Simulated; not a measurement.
# CsPbCl₃: Seebeck coefficient, conductivity and power factor with electrons

CsPbCl₃, cubic, space group Pm3̄m (No. 221), a = 5.605 Å, at 300 K. Bands from the unnamed code (r²SCAN and spin–orbit coupling, 8 × 8 × 8 k-points) were interpolated to a fine mesh. The Boltzmann equation is solved for rigid bands with a constant relaxation time τ. The run uses the measured cell.

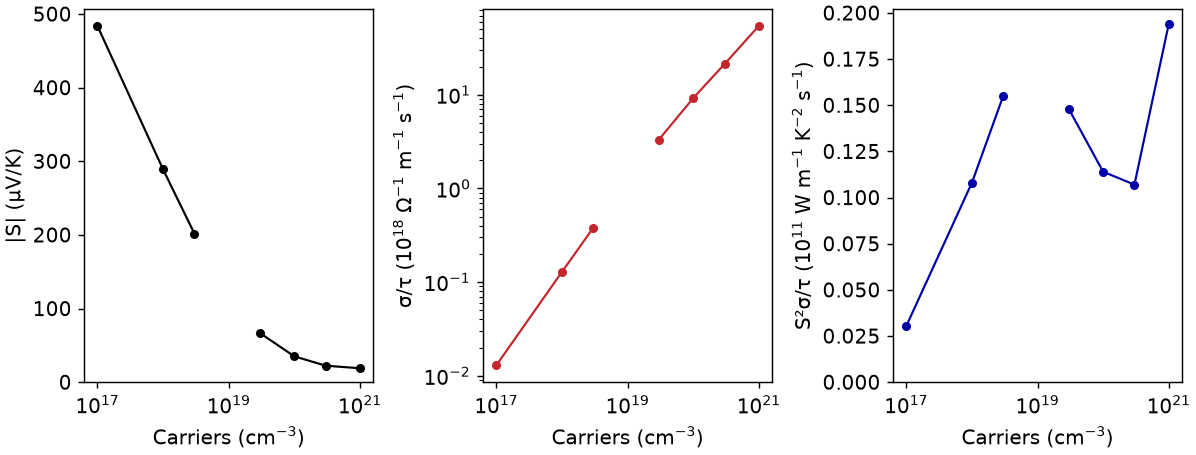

More electrons conduct better but lower |S|; S²σ weighs the two. Here S²σ/τ still rises at 10²¹ cm⁻³, the heaviest doping shown, where |S| is 19 µV/K. To turn this into a power factor one needs τ, which these bands don't give: with τ = 10 fs it would be 1.9 µW cm⁻¹ K⁻². Whether the crystal can be doped that far is another question. Points that the mesh of k-points doesn't resolve are missing.

Values given without a source come from calculations.

Wall times in the study that this comes from, which may hold more runs than are used here (unnamed code, r2SCAN, spin-orbit, CsPbCl3, 5 atoms, k-mesh 6×6×6, cutoff 500 eV), all on 4 threads of Intel Xeon Platinum 8488C (Sapphire Rapids), shared host:

| run | dense mesh | wall time |
| --- | --- | --- |
| SCF | – | 21 s |
| SCF, dense-mesh levels and bands, from a saved state | 8×8×8 | 58 s |
| SCF and states at listed k-points, from a saved state | – | 89 s |
